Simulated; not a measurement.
# BP, AlP and InP side by side

BP, AlP and InP in one structure type (F4̄3m), each from an r²SCAN calculation by the program. They differ in one element alone, B, Al and In, which stand in one column of the periodic table. Each panel has its zero at its own valence-band top.

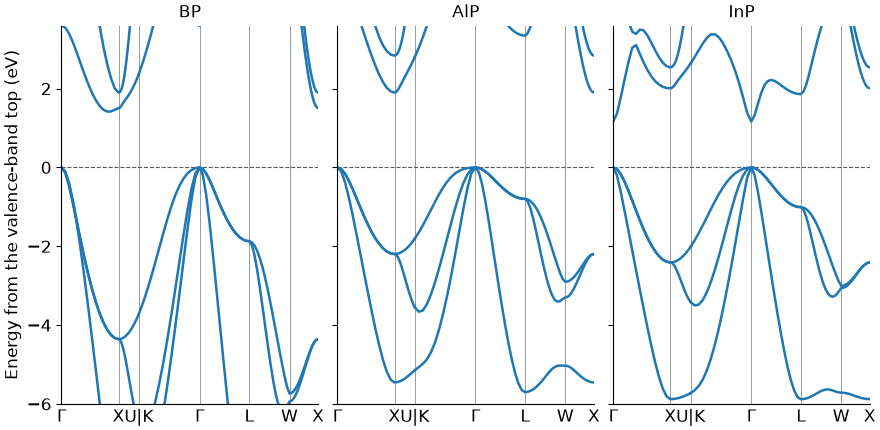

| compound | a (Å) | gap on the path (eV) | kind | valence top | conduction bottom |
| --- | --- | --- | --- | --- | --- |
| BP | 4.54 | 1.42 | indirect | Γ | between X and Γ (about 20 % of the way from X) |
| AlP | 5.45 | 1.90 | indirect | Γ | X |
| InP | 5.86 | 1.17 | direct | Γ | Γ |

The gap doesn't follow the column: BP has 1.42 eV, AlP has 1.90 eV and InP has 1.17 eV. BP is indirect, AlP is indirect and InP is direct. Spin–orbit coupling is left out, which matters most for the heaviest of them.

Run times and hardware (SCF, bands and DOS, r2SCAN, 2 atoms, cutoff 500 eV), on shared hosts:

| formula | k-mesh | dense mesh | hardware | wall time |
| --- | --- | --- | --- | --- |
| BP | 10×10×10 | 18×18×18 | 2 threads of Arm Neoverse V1 | 6.8 s |
| AlP | 10×10×10 | 16×16×16 | 2 threads of Arm Neoverse V2 | 8.6 s |
| InP | 8×8×8 | 14×14×14 | 2 threads of Arm Neoverse V2 | 12 s |
